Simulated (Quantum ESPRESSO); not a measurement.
# Atoms in LaFeAsO

LaFeAsO, tetragonal, space group P4/nmm (No. 129), with a = 3.942 Å and c = 8.390 Å. Cell and atoms were relaxed with LDA in Quantum ESPRESSO.

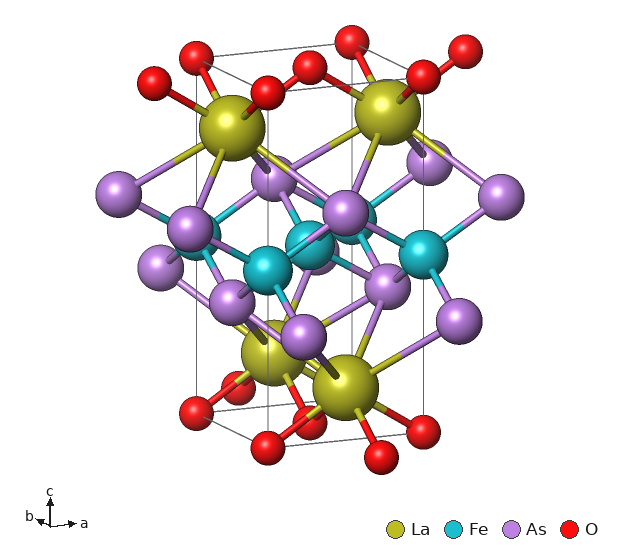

The frame is the conventional cell. Atoms beyond the cell are drawn where they complete the neighbours of those inside.

**How many As or O atoms surround each La, and how are they arranged?** Four O and four As, at the corners of a distorted square antiprism, four at 2.33 Å and four at 3.31 Å.

**By how many As atoms is Fe surrounded, and in which shape?** Four As, at the corners of a distorted tetrahedron, 2.29 Å away.

Cost of the run (Quantum ESPRESSO's pw.x, cell relaxation, LDA, spin-polarised, LaFeAsO, 8 atoms, k-mesh 6×6×4, cutoff 612.3 eV): 43 min of wall time on 4 MPI ranks of Arm Neoverse V1, shared host.

[This study's Quantum ESPRESSO runs used version 7.5.]
